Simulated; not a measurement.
# Bands by layer and vacuum level of trilayer T-CdBr2

How far below the vacuum do the levels of trilayer T-CdBr2 lie, and where along the normal do they sit? Spin–orbit coupling is left out of the bands unless a step names it.

Program: an electronic-structure code. Level of theory: DFT, LDA, plane-wave PAW, default files, scalar-relativistic, in the first sound run; inputs show where later runs differ. Results are calculated unless marked as measured.

The database entry behind the starting cell has ideal inner coordinates that were not refined, so it need not match the best structure at ambient conditions.

## 1. Starting point

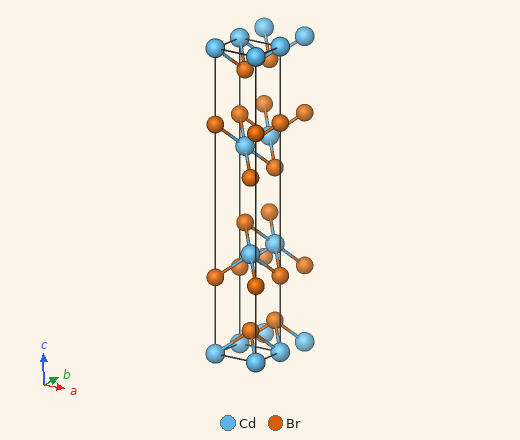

Start, viewed slightly off an axis; cadmium blue, bromine orange. 1×2×1 cells are drawn. This picture shows the conventional cell, with its axes. Bonds to atoms that aren't drawn are left out. Some periodic images of atoms are drawn too.

## 2. The crystal that the slab is cut from

The crystal itself, as given and without relaxation, is the reference for what the surface changes.

File input.yaml:

```yaml
crystal:
  lattice:
    - [1.975, 1.1402667816, 6.2233333333]
    - [-1.975, 1.1402667816, 6.2233333333]
    - [0.0, -2.2805335633, 6.2233333333]
  atoms:
    - { symbol: Cd, position: [0.0, 0.0, 0.0] }
    - { symbol: Br, position: [0.75, 0.75, 0.75] }
    - { symbol: Br, position: [0.25, 0.25, 0.25] }
kpoints:
  mp_grid: { grid: [8, 8, 8] }
scf:
  occupations: { method: fermi_dirac, width: 0.02 }
  n_extra_bands: 12
hamiltonian:
  xc: lda
  pseudopotentials: { kind: paw }
output:
  forces: true
  stress: true
  efg: { contact_densities: true }
  dos:
    projected: true
    de: 0.05
    e_range: [-30, 12]
    nscf_kmesh: { grid: [12, 12, 12] }
```

Command:

```
dft run input.yaml --threads 4 --pin off --max-ram 12288MiB --backend cpu --events-out ev --progress --plain --runs-dir out
```

Numbers of over 12 decimals in the logs are rounded to 6 here.

The program printed:

```text
basis.fft_grid_basis auto: the FFT boxes are laid along the combinations [[1, 0, -1], [0, 1, -1], [0, 0, 1]] of the cell's own vectors, 3.950, 3.950 and 6.628 Å long. The dense box has 27×27×45 points. Along the cell's own vectors, as sized, it would have 45×45×45, 2.78 times as many. Of the 12 symmetry operations that the crystal satisfies within crystal.symmetry.tolerance (time reversal apart; of a slab, those that [...]
scf.n_extra_bands = 12 over 17 filled bands (N_el = 34.0): the run solves 29 bands
Cd: output.efg is read without spin–orbit coupling, which moves field gradients at and beside such atoms by some per cent and up to a factor of two; PAW files take it under magnetization.noncollinear and magnetization.spin_orbit
Engine: dft, x86_64-unknown-linux-gnu
Pseudopotentials: kind: paw
Pseudopotential: Cd, paw, valence charge 20, recommended cutoff 420 eV (normal), Cd.paw
Pseudopotential: Br, paw, valence charge 7, recommended cutoff 420 eV (normal), Br.paw
Functional definition: SPW92
  exchange = slater_x
  correlation = pw_c
Crystal: 3 atoms, lattice volume = 84.091 Å³
Basis set: ecut = 420 eV, 1671 PW (Γ), FFT grids on a1−a3, a2−a3, a3
Bands: 29, of which v1, the nominal top of the filled ones, is band 17 counted from 1 (16 counted from 0)
Symmetry: 12 space group operations
Space group: R-3m (ITA 166), of the structure as read, at distance tolerance 4.4e-5 Å
k-points: 65 of 512
Non-local potential: Cd, projectors of the file, l = 0: 3, l = 1: 2, l = 2: 2, l = 3: 1
Non-local potential: Br, projectors of the file, l = 0: 2, l = 1: 2, l = 2: 2
PAW form: soft (Blöchl's): semilocal exchange-correlation on the pseudo side does not see the compensation charge
PAW frozen core: Cd, regenerated for the run's functional, and the local potential with it (the file was generated under x = pbe(κ = 0.804, μ = 0.219515), c = pbe(β = 0.066725))
PAW frozen core: Br, regenerated for the run's functional, and the local potential with it (the file was generated under x = pbe(κ = 0.804, μ = 0.219515), c = pbe(β = 0.066725))
PAW one-centre angular grid: Cd, 590 points (default); XC on 64 Gauss nodes
PAW one-centre angular grid: Br, 110 points (default); XC on 64 Gauss nodes
Initial density: superposition of atomic densities (neutral atoms: chi_scale 0, normalization atom), corrected by the library's trained network
Initial wavefunctions: pseudopotential atomic-orbital guess
Functional: x = slater, c = lda
SCF iter   1: F=—  HF=-13508.065928 eV  |F-HF|=—  |Δ(HF+E_count)|=         —  Δρ=6.61e-3  dr2=2.57e-2  ethr=1.77e-3  ⟨swp⟩=6.4  Hψ=9117  notcnv=0  defer=73
preconditioner: auto → Resta (q_TF=auto, 2.346 Å⁻¹)  ε∞=2.7  [insulator: Δε(μ)=2.526 eV  Ē_g=15.703 eV  σ=0.020 eV  W_gap=1.00  n_scr=22 (ndim 8)  ℏωp=20.6 eV  f_vac=0.079  D(μ)=0.00/eV (n_scr^D=0)  ε∞_Penn≈2.7]
SCF iter   2: F=—  HF=-13508.059253 eV  |F-HF|=—  |Δ(HF+E_count)|=   6.68e-3  Δρ=2.65e-3  dr2=4.20e-3  ethr=7.57e-5  ⟨swp⟩=2.0  Hψ=3575  notcnv=0  defer=320
SCF iter   3: F=—  HF=-13508.058399 eV  |F-HF|=—  |Δ(HF+E_count)|=   8.54e-4  Δρ=9.05e-4  dr2=4.50e-4  ethr=1.23e-5  ⟨swp⟩=1.3  Hψ=1633  notcnv=0  defer=323
SCF iter   4: F=—  HF=-13508.058336 eV  |F-HF|=—  |Δ(HF+E_count)|=   6.26e-5  Δρ=1.55e-4  dr2=1.66e-5  ethr=1.32e-6  ⟨swp⟩=2.6  Hψ=2474  notcnv=0  defer=323
SCF iter   5: F=—  HF=-13508.058326 eV  |F-HF|=—  |Δ(HF+E_count)|=   9.53e-6  Δρ=3.21e-5  dr2=8.41e-7  ethr=4.89e-8  ⟨swp⟩=2.3  Hψ=2296  notcnv=0  defer=323
SCF iter   6: F=-13508.058327 eV  HF=-13508.058327 eV  |F-HF|=1.17e-8  |Δ(HF+E_count)|=   5.56e-7  Δρ=6.30e-6  dr2=4.94e-8  ethr=2.94e-10  ⟨swp⟩=10.8  Hψ=9959  notcnv=0
SCF 1 converged in 6 iterations: F = -13508.058327 eV  dr2 = 4.94e-8
  greatest PAW one-centre occupation: 1.000 electrons in one spin orbital (limit 2), on the Cd atom at site 0 (counted from 0), in its partial waves of l = 0
NSCF: frozen V_eff on 189 k-points
SCF converged after 6 iterations
Free energy (F): -13508.058327 eV
Harris-Foulkes:  -13508.058327 eV  (|F-HF|=1.17e-8)
Internal energy: -13508.058327 eV  (E = F + TS)
E sigma→0 (E₀):  -13508.058327 eV
Fermi energy:    5.639493 eV
--- Per-component energies (eV) ---
  E_band       = -566.218936
  E_kinetic    = 772.319925
  E_local      = -5138.805009  (includes V_loc(G=0)·N_el)
  E_nonlocal   = 185.956789
  E_hartree    = 2306.120496
  E_xc         = -696.947414
  E_vxc        = -429.827390  (∫ρ·V_xc dr)
  E_paw        = -8270.416615  (= ΣΔE_a)
  E_vpaw       = -568.107167  (= ΣTr[D̂ρ^β])
  E_aug_tail   = 0.000010  (compensation charges beyond the density's cutoff)
  E_ewald      = -2667.466100
  E_core_change = 1.179591  (= ΣΔE_core)
  E_smearing   = -0.000000  (= −TS)
  E_closure    = 0.000000  (closes the sum)
  Σ components = -13508.058327   (vs F -13508.058327, Δ=0.00e0)
--- Forces (eV/Å), atoms counted from 1 ---
  atom   1  Cd     0.00000000     0.00000000     0.00000000
  atom   2  Br    -0.00000000     0.00000000    -0.16113545
  atom   3  Br     0.00000000    -0.00000000     0.16113545
  max |Σ_I F_I| component: 9.25e-18 eV/Å
--- Stress (GPa, compression-positive) ---
       -1.392039       0.000000       0.000000
        0.000000      -1.392039      -0.000000
        0.000000      -0.000000      -1.339037
  P = ⅓ Tr σ = -1.3744 GPa (-13.744 kbar)
--- PAW observables at the nuclei: V_zz in 10²¹ V/m², potentials from the cell's mean, atoms counted from 1 ---
  atom   1  Cd V_zz =    +0.732894   η = 0.0000   by run symmetry: allowed
            electrostatic potential = -7703.035195 V   contact ρ = 1031695.877237 e/Å³
  atom   2  Br V_zz =    -4.604787   η = 0.0000   by run symmetry: allowed
            electrostatic potential = -4907.944595 V   contact ρ = 291869.735186 e/Å³
  atom   3  Br V_zz =    -4.604787   η = 0.0000   by run symmetry: allowed
            electrostatic potential = -4907.944595 V   contact ρ = 291869.735186 e/Å³
--- Band table (eV; the first three rows and the last of 65) ---
  k-point 0: bands = [... 13 lower, 3.8274, 4.1118, 4.1497, 4.1497, 6.8897, 9.3720, 12.1331, 12.1331, ... 8 higher]
  k-point 1: bands = [... 13 lower, 3.6387, 3.6795, 4.1103, 4.1516, 7.5712, 9.9665, 11.4103, 12.4061, ... 8 higher]
  k-point 2: bands = [... 13 lower, 2.7769, 3.3383, 4.0038, 4.0240, 8.4080, 10.3991, 11.7094, 12.9248, ... 8 higher]
  k-point 64: bands = [... 13 lower, 3.6806, 3.6806, 4.2904, 4.2904, 8.3092, 9.4056, 12.4001, 12.4001, ... 8 higher]
```

Elapsed: 5.3 s, on 4 threads of AMD EPYC 9R14 (Zen 4), shared host; peak memory 0.55 GiB; 16 s of CPU time.

Reading the cycles: dr2 is the Hartree energy of the density residual (eV), the measure of convergence; HF is the Harris–Foulkes estimate of the energy, which meets the free energy F at convergence.

Numbers from this step:

```
free energy                                    : -13508.0583 eV
Fermi energy                                   : 5.639 eV
symmetry operations                            : 12
pressure                                       : -1.374 GPa
gap on the k-mesh                              : 2.558 eV
zero of energy                                 : valence-band maximum
share of occupied states in no projected shell : 0.0082 of the occupied states in the window
```

The DOS has structure finer than the step of the table below, so its rows give means over 2 eV, whole bins alone (the curve runs from -15.5 to 12.6 eV). Peaks (eV: height): total -13.4: 20.6, -6.7: 29.7, -3.5: 4.63, -0.2: 6.35; Br 4p -3.5: 2.96, -1.5: 4.04, -0.7: 5.19, -0.2: 6.04; Cd 4d -6.7: 29.1; Cd 5s -13.8: 0.326, -3.7: 1.40, 4.1: 2.30; Cd 5p* 7.8: 2.93, 8.2: 3.86, 8.5: 3.68, 9.6: 4.05.

* holds the states left over by the projection beside any projected weight of its own. The DOS by E, zero at the valence-band maximum; means over each step; values in states/eV/cell:

| E (eV) | total | Br 4p | Cd 4d | Cd 5s | Cd 5p* | Br 4s |
| --- | --- | --- | --- | --- | --- | --- |
| -14 | 2.00 | 0.0101 | 0.0338 | 0.0782 | 3.8e-4 | 1.87 |
| -12 | 0 | 0 | 0 | 0 | 0 | 0 |
| -10 | 0 | 0 | 0 | 0 | 0 | 0 |
| -8 | 0.652 | 0.0341 | 0.615 | 2.8e-4 | 8.9e-4 | 0.00178 |
| -6 | 4.35 | 0.118 | 4.19 | 0.00502 | 0.00367 | 0.0302 |
| -4 | 1.08 | 0.703 | 0.0283 | 0.292 | 0.00790 | 0.0435 |
| -2 | 2.61 | 2.47 | 0.0385 | 0.0127 | 0.0770 | 0.00900 |
| 0 | 2.31 | 2.20 | 0.0886 | 0.00252 | 0.0207 | 0.00192 |
| 2 | 0.00654 | 0.00178 | 0 | 0.00367 | 1.9e-4 | 9.0e-4 |
| 4 | 0.994 | 0.338 | 7.3e-4 | 0.548 | 0.0735 | 0.0329 |
| 6 | 1.02 | 0.0255 | 2.2e-4 | 0.0125 | 0.977 | 0.00189 |
| 8 | 2.60 | 0.0556 | 5.8e-4 | 0.00725 | 2.53 | 5.6e-4 |
| 10 | 2.24 | 0.0142 | 6.7e-4 | 0.0201 | 2.20 | 7.7e-4 |

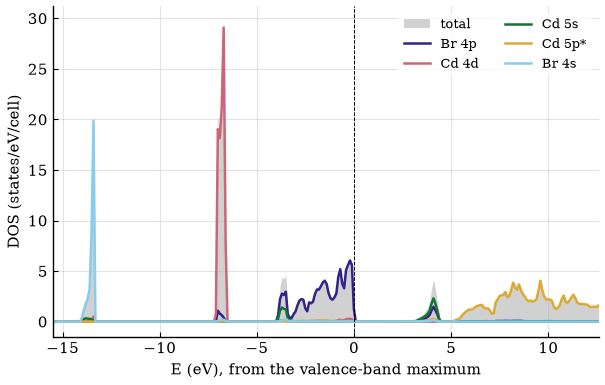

DOS, plotted against E.

Recipe: projected DOS times atomic cross section and asymmetry factor (unpolarised light, 54.7° from the beam), occupied states only, Fermi edge at 300 K, a Lorentzian width of 0.2 eV growing by 0.08 eV per eV of binding energy, and a resolution of 0.15 eV. Curves are cut 10 eV under the photon energy, above any shell that the free atom's threshold puts out of reach, or at the lower edge of the window: 11.2 eV at 21.2 eV, 15.5 eV at 100 eV, 15.5 eV at 1486.7 eV, 15.5 eV at 8047.8 eV and 15.5 eV at 9251.7 eV. Matrix elements of the solid and inelastic losses aren't modelled, nor non-dipole terms, which matter above 3 keV.

How the area divides among the shells (%):

| shell | 21.2 eV | 100 eV | 1486.7 eV | 8047.8 eV | 9251.7 eV |
| --- | --- | --- | --- | --- | --- |
| Cd 5s | 0.0 | 1.0 | 0.7 | 2.8 | 3.2 |
| Cd 4d | 21.4 | 57.0 | 63.3 | 28.0 | 24.9 |
| Br 4s | 0.0 | 18.5 | 12.0 | 40.1 | 43.6 |
| Br 4p | 78.5 | 23.5 | 23.9 | 28.9 | 28.2 |

Cross sections used, in Mb an electron:

| shell | 21.2 eV | 100 eV | 1486.7 eV | 8047.8 eV | 9251.7 eV |
| --- | --- | --- | --- | --- | --- |
| Cd 5s | 0.0084 | 0.020 | 3.6e-4 | 1.4e-5 | 1.0e-5 |
| Cd 4d | 0.96 | 0.086 | 0.0026 | 1.1e-5 | 6.4e-6 |
| Br 4s | - | 0.072 | 0.0013 | 3.9e-5 | 2.9e-5 |
| Br 4p | 3.2 | 0.032 | 8.7e-4 | 9.9e-6 | 6.5e-6 |

[end of part 1 of 4]

[Logs are printed without paths, hosts, clocks, repeated set-up lines and the standing remarks that a program may print on its own settings, such as how far it seeks lower states.]

[Hosts, paths, dates, database ids (printed as entryN), source tags and the programs' standing remarks are cut or masked in the printed files.]

[Maps of the electrostatic potential energy from the program leave out the sawtooth potential of an applied field or a dipole correction, so their vacuum need not be flat; work functions include it.]
